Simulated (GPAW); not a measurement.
# BaMg₂Sb₂: electron bands

BaMg₂Sb₂ in the trigonal space group P3̄m1, a = 4.770 Å and c = 8.100 Å. The bands below were calculated in GPAW with the LDA functional (a plane-wave cutoff of 450 eV). Dots are the computed points. Zero is the top of the valence band.

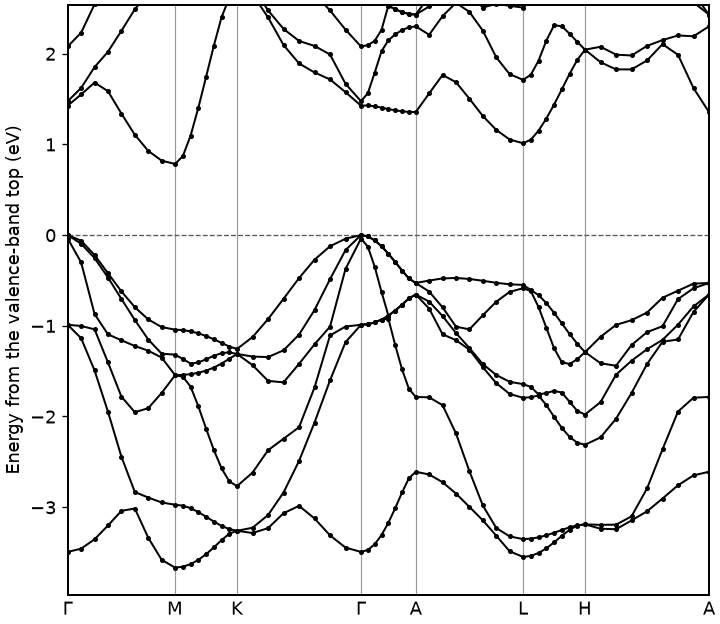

On the lines shown, the highest filled state is at Γ, the lowest empty one at M. The gap between them is 0.78 eV and indirect; the smallest vertical gap is 1.43 eV, at Γ. The top valence bands (6 of them) reach down to −3.7 eV. The run leaves out spin–orbit coupling, which for Sb splits and shifts bands noticeably.

Measured cost of this study's runs, whether or not they are used above (GPAW, LDA, BaMg2Sb2, 5 atoms, cutoff 450 eV), all on 4 MPI ranks of Arm Neoverse N1, shared host:

| run | k-mesh | wall time |
| --- | --- | --- |
| SCF | 6×6×4 | 95 s |
| bands | – | 3.3 min |

Each time is that of one step. Some steps read the files of earlier runs, which need not all be listed here.
